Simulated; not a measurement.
# Which axis? Three views of Ba₃SiO₅

Ba₃SiO₅, tetragonal, space group I4/mcm (No. 140); a = 7.221 Å and c = 11.215 Å. This is the relaxed structure, by PBEsol.

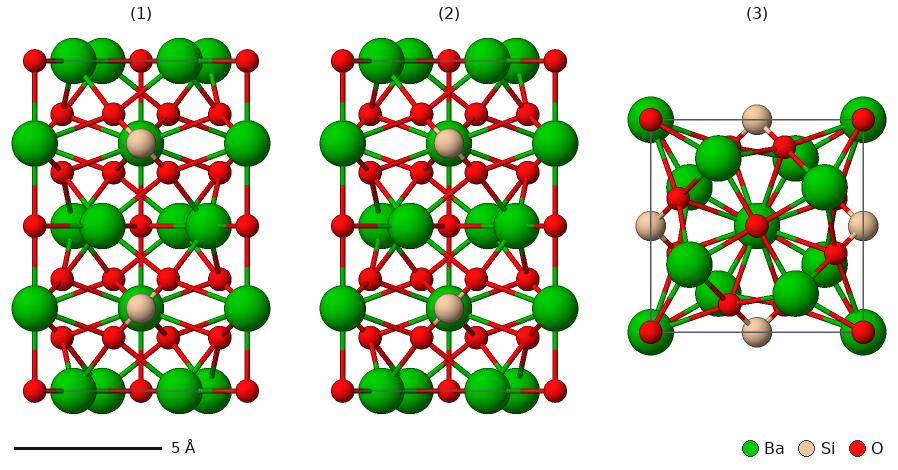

**Which panel looks down c?** Panel (3). Down c the outline of a tetragonal cell is a square, 7.22 Å on a side. The other two show rectangles of 7.22 by 11.21 Å.

Atoms that lie behind one another merge in such a view: the 61 balls drawn show at 43 places down a, 43 places down b and 25 places down c.

Whether Ba₃SiO₅ takes this structure at room conditions isn't tested here.

The run (cell relaxation, PBEsol, Ba3SiO5, 18 atoms, k-mesh 5×5×5, cutoff 420 eV) took 4.7 min on 1 thread of Arm Neoverse V2, shared host.
